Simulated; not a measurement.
# Free energy of Ir against volume

Iridium (Ir, space group Fm3̄m, No. 225). Phonons at six volumes (LDA) give the vibrational free energy that is added to the static energy. Triangles mark the minima; the curves are shifted so that they don't overlap.

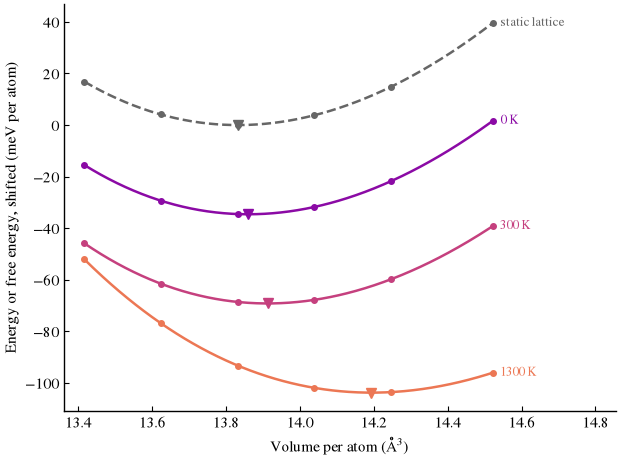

Zero-point vibrations alone move the best volume from 13.83 to 13.86 Å³ per atom, by 0.20 %. At 1300 K the minimum lies at 14.19 Å³, 2.4 % above that at 0 K. Where phonons soften on expansion, a larger volume gains entropy, and with temperature that outweighs the elastic cost.

Unless a measurement is named, the values are calculated.

Measured cost: 80 s on 8 threads of Arm Neoverse V1, shared host (DFPT phonons, LDA, Ir, 1 atom, k-mesh 20×20×20, cutoff 420 eV, q-mesh 4×4×4).
